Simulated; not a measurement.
# Free energy of KBr against volume

KBr in the cubic space group Fm3̄m. Phonons at six volumes (PBE) give the vibrational free energy that is added to the static energy. Triangles mark the minima; the curves are shifted so that they don't overlap.

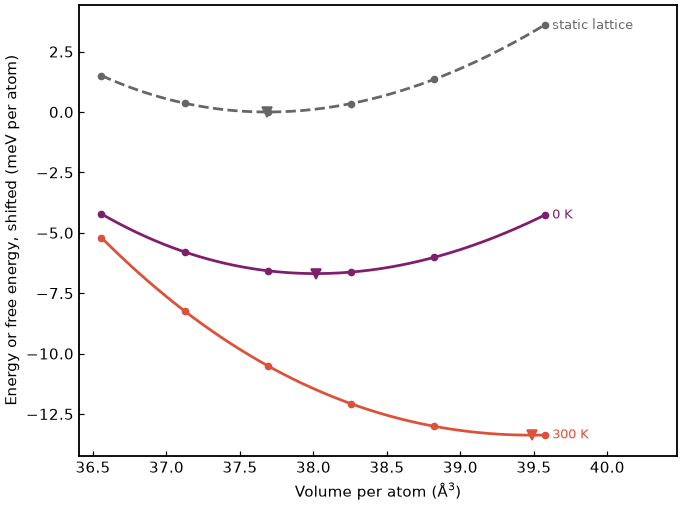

Zero-point vibrations alone move the best volume from 37.68 to 38.02 Å³ per atom, by 0.88 %. At 300 K the minimum lies at 39.49 Å³, 3.9 % above that at 0 K. Where phonons soften on expansion, a larger volume gains entropy, and with temperature that outweighs the elastic cost.

Values given without a source come from calculations.

The run (DFPT phonons, PBE, KBr, 2 atoms, k-mesh 8×8×8, cutoff 420 eV, q-mesh 4×4×4) took 2.6 min on 2 threads of Arm Neoverse V2, shared host.
